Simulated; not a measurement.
Geometry relaxation of Bi2Se3 (part 1 of 2)

The run: geometry relaxation of Bi2Se3 (5 atoms in the cell). Method and program: DFT PBEsol, scalar-relativistic, plane waves, PAW, no spin polarisation.

The structure derives from an entry of the Crystallography Open Database.

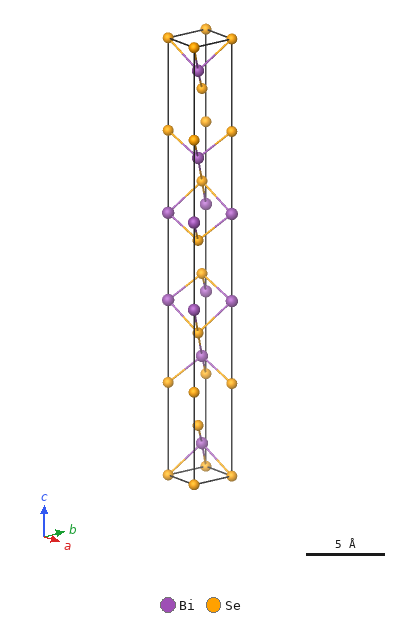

Fig. 1: The starting structure (ball-and-stick view of the cell 3 times as large as that of the calculation, set on its symmetry axes, seen slightly off an axis). An atom can appear more than once, as a periodic image.

**Input file**
```yaml
crystal:
  lattice:
    - [2.0651114347, 1.1922926427, 9.5383170879]
    - [-2.0651114347, 1.1922926427, 9.5383170879]
    - [0.0, -2.3845852854, 9.5383170879]
  atoms:
    - { symbol: Bi, position: [0.4002411086, 0.4002411086, 0.4002411086] }
    - { symbol: Bi, position: [0.5997588914, 0.5997588914, 0.5997588914] }
    - { symbol: Se, position: [0.0, 0.0, 0.0] }
    - { symbol: Se, position: [0.2116492689, 0.2116492689, 0.2116492689] }
    - { symbol: Se, position: [0.7883507311, 0.7883507311, 0.7883507311] }
basis:
  ecutwfc: 420
kpoints:
  mp_grid: { grid: [12, 12, 12] }
hamiltonian:
  xc: pbesol
scf:
  occupations: { method: gaussian, width: 0.01 }
output:
  forces: true
  stress: true
  eigenvalues: true
relax:
  adjacent_minimum: "off"
  f_tol: 0.001
  max_steps: 60
  cell: { stress_tol: 0.02, p_target: 5.0 }
```

Run on 4 threads of AMD EPYC (Zen 3), 32 GiB of memory available, shared host.

Launch command:
```bash
dft run input.yaml --threads 4 --pin off --max-ram 10240MiB --backend cpu --events-out ev --progress --plain --runs-dir out
```

**What the program printed**
```
basis.fft_grid_basis auto: the FFT boxes are laid along the combinations [[1, 0, -1], [0, 1, -1], [0, 0, 1]] of the cell's own vectors, 4.130, 4.130 and 9.832 Å long. The dense box has 30×30×72 points. Along the cell's own vectors, as sized, it would have 72×72×72, 5.76 times as many. Of the 12 symmetry operations that the crystal satisfies within crystal.symmetry.tolerance (time reversal apart; of a slab, those that keep its plane) the dense box along the cell's own vectors carries 12, and the one as laid loses 8 of those. basis.fft_grid_basis: typed keeps the cell's own vectors: state it where this run's energies or levels are differenced outside the engine with another run's, or held beside a run that keeps those vectors.
Engine: dft, x86_64-unknown-linux-gnu
Pseudopotentials: kind: paw
Pseudopotential: Bi, paw, valence charge 15, recommended cutoff 420 eV (normal), Bi.paw
Pseudopotential: Se, paw, valence charge 16, recommended cutoff 420 eV (normal), Se.paw
Functional definition: PBEsol
  exchange = pbesol_x
  correlation = pbesol_c
Crystal: 5 atoms, lattice volume = 140.912 Å³
Basis set: ecut = 420 eV, 2731 PW (Γ), FFT grids on a1−a3, a2−a3, a3, exchange–correlation on 60×60×144 points (8 copies of the dense FFT grid, shifted against one another)
Bands: 47, of which v1, the nominal top of the filled ones, is band 39 counted from 1 (38 counted from 0)
Symmetry: 12 space group operations
Space group: R-3m (ITA 166), of the structure as read, at distance tolerance 5.2e-5 Å
k-points: 189 of 1728
Non-local potential: Bi, projectors of the file, l = 0: 2, l = 1: 2, l = 2: 2, l = 3: 2
Non-local potential: Se, projectors of the file, l = 0: 2, l = 1: 2, l = 2: 3, l = 3: 1
PAW form: soft (Blöchl's): semilocal exchange-correlation on the pseudo side does not see the compensation charge
PAW frozen core: Bi, regenerated for the run's functional, and the local potential with it (the file was generated under x = pbe(κ = 0.804, μ = 0.2195149727645171), c = pbe(β = 0.06672455060314922))
PAW frozen core: Se, regenerated for the run's functional, and the local potential with it (the file was generated under x = pbe(κ = 0.804, μ = 0.2195149727645171), c = pbe(β = 0.06672455060314922))
PAW one-centre angular grid: Bi, 590 points (default); XC on 64 Gauss nodes
PAW one-centre angular grid: Se, 590 points (default); XC on 64 Gauss nodes
Initial density: superposition of atomic densities (neutral atoms: chi_scale 0, normalization atom), corrected by the library's trained network
Initial wavefunctions: pseudopotential atomic-orbital guess
Functional: x = pbesol(κ = 0.804, μ = 0.12345679012345678), c = pbesol(β = 0.046)
SCF iter   1: F=—  HF=-40758.523791 eV  |F-HF|=—  |Δ(HF+E_count)|=         —  Δρ=3.05e-3  dr2=3.58e-2  ethr=1.77e-3  ⟨swp⟩=7.4  Hψ=35160  notcnv=0
preconditioner: auto → Resta (q_TF=auto, 2.472 Å⁻¹)  ε∞=4.1  [insulator: Δε(μ)=0.074 eV  Ē_g=9.337 eV  σ=0.010 eV  W_gap=1.00  n_scr=36 (ndim 8)  ℏωp=16.6 eV  f_vac=0.032  D(μ)=0.00/eV (n_scr^D=0)  ε∞_Penn≈4.1]
SCF iter   2: F=—  HF=-40758.515249 eV  |F-HF|=—  |Δ(HF+E_count)|=   8.54e-3  Δρ=1.26e-3  dr2=4.63e-3  ethr=4.59e-5  ⟨swp⟩=3.2  Hψ=15160  notcnv=0  defer=285
SCF iter   3: F=—  HF=-40758.514712 eV  |F-HF|=—  |Δ(HF+E_count)|=   5.37e-4  Δρ=6.69e-4  dr2=9.62e-4  ethr=5.93e-6  ⟨swp⟩=2.1  Hψ=10715  notcnv=0  defer=285
SCF iter   4: F=—  HF=-40758.514669 eV  |F-HF|=—  |Δ(HF+E_count)|=   4.25e-5  Δρ=2.49e-4  dr2=1.03e-4  ethr=1.23e-6  ⟨swp⟩=3.0  Hψ=15434  notcnv=0  defer=285
SCF iter   5: F=—  HF=-40758.514696 eV  |F-HF|=—  |Δ(HF+E_count)|=   2.73e-5  Δρ=9.06e-5  dr2=1.23e-5  ethr=1.32e-7  ⟨swp⟩=2.0  Hψ=10370  notcnv=0  defer=285
SCF iter   6: F=—  HF=-40758.514706 eV  |F-HF|=—  |Δ(HF+E_count)|=   9.75e-6  Δρ=2.05e-5  dr2=8.38e-7  ethr=1.57e-8  ⟨swp⟩=2.0  Hψ=15839  notcnv=0  defer=285
SCF iter   7: F=—  HF=-40758.514707 eV  |F-HF|=—  |Δ(HF+E_count)|=   4.85e-7  Δρ=1.03e-5  dr2=1.65e-7  ethr=1.28e-10  ⟨swp⟩=10.2  Hψ=42760  notcnv=0
SCF iter   8: F=-40758.514707 eV  HF=-40758.514707 eV  |F-HF|=7.07e-9  |Δ(HF+E_count)|=   2.34e-7  Δρ=1.95e-6  dr2=6.20e-9  ethr=1.28e-10  ⟨swp⟩=5.8  Hψ=34616  notcnv=0
SCF 1 converged in 8 iterations: F = -40758.514707 eV  dr2 = 6.20e-9
  greatest PAW one-centre occupation: 1.000 electrons in one spin orbital (limit 2), on the Se atom at site 4 (counted from 0), in its partial waves of l = 2
relax step   1: F+E_penalty+E_count = -40758.51470692 eV  Δ(F+E_penalty+E_count) = +0.000e0 eV  max|allowed force component| = 2.546e-4 eV/Å  Δτ_max = 0.0000 Å  P = -0.001 GPa  Ω = 140.912 Å³  (8 SCF iters, dr2 threshold 1.00e-7 eV, accepted)
Crystal: 5 atoms, lattice volume = 121.523 Å³
Basis set: ecut = 420 eV, 2407 PW (Γ), FFT grids on a1−a3, a2−a3, a3, exchange–correlation on 60×60×144 points (8 copies of the dense FFT grid, shifted against one another)
Initial density: handed on by an earlier stage of this run
Initial wavefunctions: those handed on with the density
iter 1 solved again at ethr=3.57e-4 eV; its pass at ethr=3.10e-3 eV (dr2=2.78e-1 eV) is discarded
SCF iter   1: F=—  HF=-40758.055007 eV  |F-HF|=—  |Δ(HF+E_count)|=         —  Δρ=7.44e-3  dr2=2.80e-1  ethr=3.57e-4  ⟨swp⟩=1.9  Hψ=42054  notcnv=0
preconditioner: auto → Resta (q_TF=auto, 2.534 Å⁻¹)  ε∞=4.2  [insulator: Δε(μ)=0.255 eV  Ē_g=9.955 eV  σ=0.010 eV  W_gap=1.00  n_scr=36 (ndim 8)  ℏωp=17.8 eV  f_vac=0.006  D(μ)=0.00/eV (n_scr^D=0)  ε∞_Penn≈4.2]
SCF iter   2: F=—  HF=-40758.015864 eV  |F-HF|=—  |Δ(HF+E_count)|=   3.91e-2  Δρ=3.68e-3  dr2=4.80e-2  ethr=3.57e-4  ⟨swp⟩=2.1  Hψ=10475  notcnv=0
SCF iter   3: F=—  HF=-40758.007723 eV  |F-HF|=—  |Δ(HF+E_count)|=   8.14e-3  Δρ=9.30e-4  dr2=1.34e-3  ethr=6.15e-5  ⟨swp⟩=3.0  Hψ=12520  notcnv=0
SCF iter   4: F=—  HF=-40758.007684 eV  |F-HF|=—  |Δ(HF+E_count)|=   3.94e-5  Δρ=1.53e-4  dr2=4.00e-5  ethr=1.72e-6  ⟨swp⟩=2.1  Hψ=13318  notcnv=0  defer=1
SCF iter   5: F=—  HF=-40758.007697 eV  |F-HF|=—  |Δ(HF+E_count)|=   1.30e-5  Δρ=6.75e-5  dr2=6.59e-6  ethr=5.12e-8  ⟨swp⟩=2.0  Hψ=16253  notcnv=0  defer=1
SCF iter   6: F=—  HF=-40758.007699 eV  |F-HF|=—  |Δ(HF+E_count)|=   1.75e-6  Δρ=2.40e-5  dr2=7.89e-7  ethr=8.45e-9  ⟨swp⟩=2.0  Hψ=16253  notcnv=0  defer=1
SCF iter   7: F=-40758.007699 eV  HF=-40758.007699 eV  |F-HF|=4.84e-8  |Δ(HF+E_count)|=   4.82e-7  Δρ=6.00e-6  dr2=4.91e-8  ethr=6.41e-10  ⟨swp⟩=5.1  Hψ=37512  notcnv=0
SCF 2 converged in 7 iterations: F = -40758.007699 eV  dr2 = 4.91e-8
relax step   2: F+E_penalty+E_count = -40758.00769909 eV  Δ(F+E_penalty+E_count) = +5.070e-1 eV  max|allowed force component| = 5.676e-1 eV/Å  Δτ_max = 0.1079 Å  P = +10.715 GPa  Ω = 121.523 Å³  energy of the carried Pulay correction = +2.959e-3 eV  (7 SCF iters, dr2 threshold 5.00e-7 eV, accepted)
Crystal: 5 atoms, lattice volume = 128.983 Å³
Basis set: ecut = 420 eV, 2533 PW (Γ), FFT grids on a1−a3, a2−a3, a3, exchange–correlation on 60×60×144 points (8 copies of the dense FFT grid, shifted against one another)
iter 1 solved again at ethr=5.08e-5 eV; its pass at ethr=3.10e-3 eV (dr2=3.97e-2 eV) is discarded
SCF iter   1: F=—  HF=-40758.379106 eV  |F-HF|=—  |Δ(HF+E_count)|=         —  Δρ=2.80e-3  dr2=3.77e-2  ethr=5.08e-5  ⟨swp⟩=2.5  Hψ=44516  notcnv=0
preconditioner: auto → Resta (q_TF=auto, 2.509 Å⁻¹)  ε∞=4.2  [insulator: Δε(μ)=0.020 eV  Ē_g=9.661 eV  σ=0.010 eV  W_gap=0.85  n_scr=36 (ndim 8)  ℏωp=17.3 eV  f_vac=0.013  D(μ)=0.05/eV (n_scr^D=0)  ε∞_Penn≈4.2]
SCF iter   2: F=—  HF=-40758.374235 eV  |F-HF|=—  |Δ(HF+E_count)|=   4.87e-3  Δρ=1.45e-3  dr2=5.37e-3  ethr=4.83e-5  ⟨swp⟩=3.0  Hψ=11770  notcnv=0
SCF iter   3: F=—  HF=-40758.373565 eV  |F-HF|=—  |Δ(HF+E_count)|=   6.70e-4  Δρ=8.58e-4  dr2=1.32e-3  ethr=6.88e-6  ⟨swp⟩=2.3  Hψ=10635  notcnv=0
SCF iter   4: F=—  HF=-40758.373488 eV  |F-HF|=—  |Δ(HF+E_count)|=   7.70e-5  Δρ=3.99e-4  dr2=3.38e-4  ethr=1.70e-6  ⟨swp⟩=3.0  Hψ=16931  notcnv=0
SCF iter   5: F=—  HF=-40758.373421 eV  |F-HF|=—  |Δ(HF+E_count)|=   6.65e-5  Δρ=1.12e-4  dr2=2.74e-5  ethr=4.34e-7  ⟨swp⟩=3.0  Hψ=16276  notcnv=0
SCF iter   6: F=—  HF=-40758.373424 eV  |F-HF|=—  |Δ(HF+E_count)|=   2.85e-6  Δρ=2.63e-5  dr2=1.09e-6  ethr=3.51e-8  ⟨swp⟩=2.0  Hψ=11091  notcnv=0
SCF iter   7: F=-40758.373425 eV  HF=-40758.373425 eV  |F-HF|=7.71e-9  |Δ(HF+E_count)|=   8.98e-7  Δρ=6.18e-6  dr2=5.57e-8  ethr=6.41e-10  ⟨swp⟩=6.6  Hψ=38125  notcnv=0
SCF 3 converged in 7 iterations: F = -40758.373425 eV  dr2 = 5.57e-8
relax step   3: F+E_penalty+E_count = -40758.37342489 eV  Δ(F+E_penalty+E_count) = -3.657e-1 eV  max|allowed force component| = 7.695e-2 eV/Å  Δτ_max = 0.0301 Å  P = +4.595 GPa  Ω = 128.983 Å³  energy of the carried Pulay correction = +1.771e-3 eV  (7 SCF iters, dr2 threshold 5.00e-7 eV, accepted)
Crystal: 5 atoms, lattice volume = 127.949 Å³
Basis set: ecut = 420 eV, 2515 PW (Γ), FFT grids on a1−a3, a2−a3, a3, exchange–correlation on 60×60×144 points (8 copies of the dense FFT grid, shifted against one another)
iter 1 solved again at ethr=2.07e-6 eV; its pass at ethr=3.10e-3 eV (dr2=1.61e-3 eV) is discarded
SCF iter   1: F=—  HF=-40758.348207 eV  |F-HF|=—  |Δ(HF+E_count)|=         —  Δρ=1.16e-3  dr2=1.60e-3  ethr=2.07e-6  ⟨swp⟩=3.0  Hψ=47254  notcnv=0
preconditioner: auto → Resta (q_TF=auto, 2.512 Å⁻¹)  ε∞=4.2  [insulator: Δε(μ)=0.093 eV  Ē_g=9.678 eV  σ=0.010 eV  W_gap=1.00  n_scr=36 (ndim 8)  ℏωp=17.4 eV  f_vac=0.009  D(μ)=0.00/eV (n_scr^D=0)  ε∞_Penn≈4.2]
SCF iter   2: F=—  HF=-40758.347894 eV  |F-HF|=—  |Δ(HF+E_count)|=   3.13e-4  Δρ=5.61e-4  dr2=3.25e-4  ethr=2.06e-6  ⟨swp⟩=2.0  Hψ=10857  notcnv=0
SCF iter   3: F=—  HF=-40758.347849 eV  |F-HF|=—  |Δ(HF+E_count)|=   4.55e-5  Δρ=1.01e-4  dr2=1.36e-5  ethr=4.17e-7  ⟨swp⟩=2.0  Hψ=17550  notcnv=0
SCF iter   4: F=—  HF=-40758.347852 eV  |F-HF|=—  |Δ(HF+E_count)|=   3.10e-6  Δρ=2.14e-5  dr2=7.46e-7  ethr=1.74e-8  ⟨swp⟩=2.0  Hψ=16254  notcnv=0
iter 5 did not close the SCF: its close was put off for the readings that it lacked (scf_convergence_deferred on its scf_iter line)
SCF iter   5: F=-40758.347852 eV  HF=-40758.347852 eV  |F-HF|=2.21e-8  |Δ(HF+E_count)|=   1.90e-7  Δρ=7.90e-6  dr2=1.03e-7  ethr=9.56e-10  ⟨swp⟩=2.0  Hψ=16254  notcnv=0
SCF iter   6: F=-40758.347852 eV  HF=-40758.347852 eV  |F-HF|=9.17e-10  |Δ(HF+E_count)|=   4.60e-8  Δρ=2.94e-6  dr2=1.29e-8  ethr=1.32e-10  ⟨swp⟩=2.0  Hψ=32560  notcnv=0
SCF 4 converged in 6 iterations: F = -40758.347852 eV  dr2 = 1.29e-8
relax step   4: F+E_penalty+E_count = -40758.34785157 eV  Δ(F+E_penalty+E_count) = +2.557e-2 eV  max|allowed force component| = 3.648e-2 eV/Å  Δτ_max = 0.0240 Å  P = +4.993 GPa  Ω = 127.949 Å³  energy of the carried Pulay correction = +1.934e-3 eV  (6 SCF iters, dr2 threshold 5.00e-7 eV, accepted)
Crystal: 5 atoms, lattice volume = 127.780 Å³
iter 1 solved again at ethr=1.56e-7 eV; its pass at ethr=3.10e-3 eV (dr2=1.21e-4 eV) is discarded
SCF iter   1: F=—  HF=-40758.342913 eV  |F-HF|=—  |Δ(HF+E_count)|=         —  Δρ=2.75e-4  dr2=1.01e-4  ethr=1.56e-7  ⟨swp⟩=3.1  Hψ=44773  notcnv=0
preconditioner: auto → Resta (q_TF=auto, 2.513 Å⁻¹)  ε∞=4.2  [insulator: Δε(μ)=0.092 eV  Ē_g=9.681 eV  σ=0.010 eV  W_gap=1.00  n_scr=36 (ndim 8)  ℏωp=17.4 eV  f_vac=0.009  D(μ)=0.00/eV (n_scr^D=0)  ε∞_Penn≈4.2]
SCF iter   2: F=—  HF=-40758.342889 eV  |F-HF|=—  |Δ(HF+E_count)|=   2.32e-5  Δρ=1.29e-4  dr2=2.12e-5  ethr=1.29e-7  ⟨swp⟩=2.0  Hψ=9579  notcnv=0
SCF iter   3: F=—  HF=-40758.342894 eV  |F-HF|=—  |Δ(HF+E_count)|=   5.05e-6  Δρ=2.21e-5  dr2=9.55e-7  ethr=2.72e-8  ⟨swp⟩=2.0  Hψ=16254  notcnv=0
SCF iter   4: F=—  HF=-40758.342895 eV  |F-HF|=—  |Δ(HF+E_count)|=   5.39e-8  Δρ=5.24e-6  dr2=5.64e-8  ethr=1.22e-9  ⟨swp⟩=2.0  Hψ=16254  notcnv=0
iter 5 did not close the SCF: its close was put off for the readings that it lacked (scf_convergence_deferred on its scf_iter line)
SCF iter   5: F=-40758.342894 eV  HF=-40758.342894 eV  |F-HF|=2.33e-10  |Δ(HF+E_count)|=   4.49e-8  Δρ=2.24e-6  dr2=9.85e-9  ethr=7.24e-11  ⟨swp⟩=2.0  Hψ=16254  notcnv=0
SCF iter   6: F=-40758.342894 eV  HF=-40758.342894 eV  |F-HF|=2.18e-11  |Δ(HF+E_count)|=   2.02e-9  Δρ=5.87e-7  dr2=5.78e-10  ethr=1.26e-11  ⟨swp⟩=2.0  Hψ=27573  notcnv=0
SCF 5 converged in 6 iterations: F = -40758.342894 eV  dr2 = 5.78e-10
relax step   5: F+E_penalty+E_count = -40758.34289449 eV  Δ(F+E_penalty+E_count) = +4.957e-3 eV  max|allowed force component| = 7.471e-4 eV/Å  Δτ_max = 0.0061 Å  P = +5.016 GPa  Ω = 127.780 Å³  energy of the carried Pulay correction = +1.961e-3 eV  (6 SCF iters, dr2 threshold 8.32e-8 eV, accepted)
Basis set: ecut = 420 eV, 2515 PW (Γ), FFT grids on a1−a3, a2−a3, a3, exchange–correlation on 54×54×128 points (8 copies of the dense FFT grid, shifted against one another)
Initial wavefunctions: pseudopotential atomic-orbital guess (no wavefunctions were taken with the density)
iter 1 solved again at ethr=1.13e-7 eV; its pass at ethr=3.10e-3 eV (dr2=8.84e-5 eV) is discarded
SCF iter   1: F=—  HF=-40758.340876 eV  |F-HF|=—  |Δ(HF+E_count)|=         —  Δρ=9.81e-5  dr2=2.29e-6  ethr=1.13e-7  ⟨swp⟩=3.5  Hψ=61843  notcnv=0
preconditioner: auto → Resta (q_TF=auto, 2.513 Å⁻¹)  ε∞=4.2  [insulator: Δε(μ)=0.090 eV  Ē_g=9.681 eV  σ=0.010 eV  W_gap=1.00  n_scr=36 (ndim 8)  ℏωp=17.4 eV  f_vac=0.009  D(μ)=0.00/eV (n_scr^D=0)  ε∞_Penn≈4.2]
SCF iter   2: F=—  HF=-40758.340883 eV  |F-HF|=—  |Δ(HF+E_count)|=   7.02e-6  Δρ=5.08e-5  dr2=6.25e-7  ethr=2.93e-9  ⟨swp⟩=2.0  Hψ=16245  notcnv=0
SCF iter   3: F=—  HF=-40758.340883 eV  |F-HF|=—  |Δ(HF+E_count)|=   4.01e-7  Δρ=1.38e-5  dr2=4.83e-8  ethr=8.01e-10  ⟨swp⟩=2.7  Hψ=13470  notcnv=0
SCF iter   4: F=—  HF=-40758.340883 eV  |F-HF|=—  |Δ(HF+E_count)|=   3.06e-8  Δρ=1.29e-6  dr2=9.50e-10  ethr=6.20e-11  ⟨swp⟩=3.0  Hψ=15834  notcnv=0
SCF iter   5: F=—  HF=-40758.340883 eV  |F-HF|=—  |Δ(HF+E_count)|=  6.26e-10  Δρ=2.29e-7  dr2=3.45e-11  ethr=1.22e-12  ⟨swp⟩=3.0  Hψ=17030  notcnv=0
SCF iter   6: F=-40758.340883 eV  HF=-40758.340883 eV  |F-HF|=7.28e-12  |Δ(HF+E_count)|=    0.00e0  Δρ=2.12e-8  dr2=7.81e-13  ethr=1.00e-12  ⟨swp⟩=6.0  Hψ=40527  notcnv=0
SCF 6 converged in 6 iterations: F = -40758.340883 eV  dr2 = 7.81e-13
relax step   6: F+E_penalty+E_count = -40758.34088308 eV  Δ(F+E_penalty+E_count) = +2.011e-3 eV  max|allowed force component| = 4.883e-4 eV/Å  Δτ_max = 0.0000 Å  P = +5.016 GPa  Ω = 127.780 Å³  stress off target by 1.70e-2 GPa  SCF on the basis re-selected at this cell (its energy is not comparable with the rows above)  (6 SCF iters)
```

Time and hardware: the PBEsol cell relaxation behind this (5 atoms in its input) took 2.1 min of wall time on 4 threads of AMD EPYC 7R43 (Zen 3). The machine was shared with other jobs. The program was a development build.
